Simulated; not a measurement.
# FeO: spin-wave dispersion

FeO in the tetragonal space group I4/mmm, with a = 3.204 Å and c = 4.167 Å. Magnons computed with PBEsol with a Hubbard term (U − J = 4.5 eV on Fe, a chosen value on which the result depends), from exchange couplings between the atomic moments.

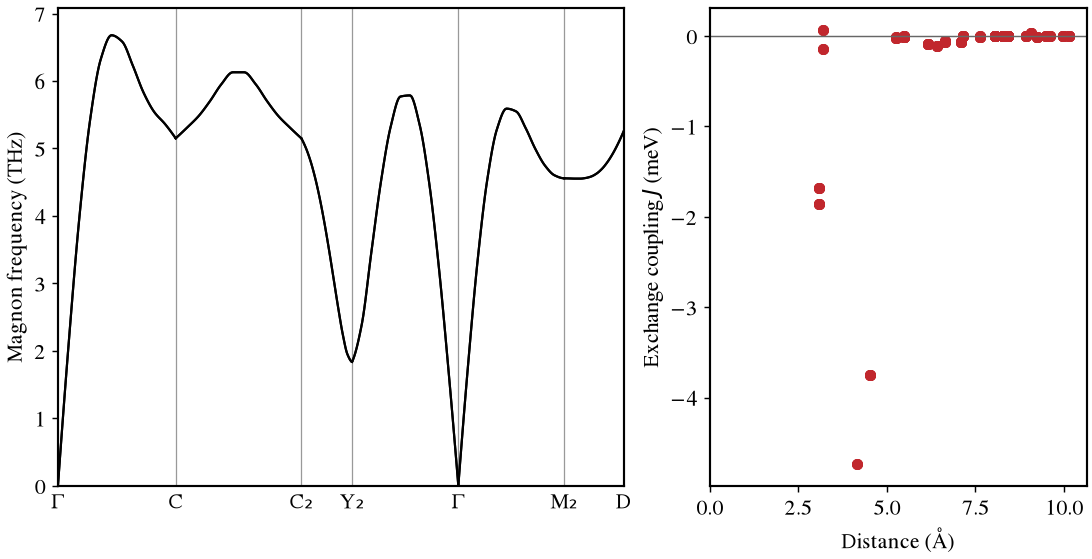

The order computed is antiferromagnetic, with moments of 3.38 μB on Fe. It is the lowest of the few orders that were tried for this material, which needn't be the order found in nature. Two branches, one for each magnetic atom of the cell and coinciding, reach up to 6.68 THz, between Γ and C, about 45 % of the way from Γ. From Γ towards C the energy starts out roughly in proportion to the wavevector, as it should in an antiferromagnet. The right-hand panel shows the strongest couplings. The largest, −4.7 meV between Fe atoms 4.17 Å apart, favours antiparallel moments. Energies are minus the sum of J e·e′ over all pairs, each counted twice, with unit vectors e. The energy of a magnon is set by couplings divided by the moment that turns. Here that is 3.9 μB an atom, more than the 3.4 μB inside the region counted as the atom: part of the spin density lies outside it. The path runs in the Brillouin zone of the magnetic cell, which is smaller than that of the crystal. Spin–orbit coupling, which would open a small gap at Γ, is left out.

The run says nothing on whether this crystal structure is the stable one.

The run (SCF, exchange couplings and bands, from a saved state, PBEsol+U, spin-polarised, FeO, 4 atoms, k-mesh 8×8×6, cutoff 420 eV) took 8.1 min on 2 threads of Arm Neoverse V2, shared host. The earlier runs whose files it reads are not counted.
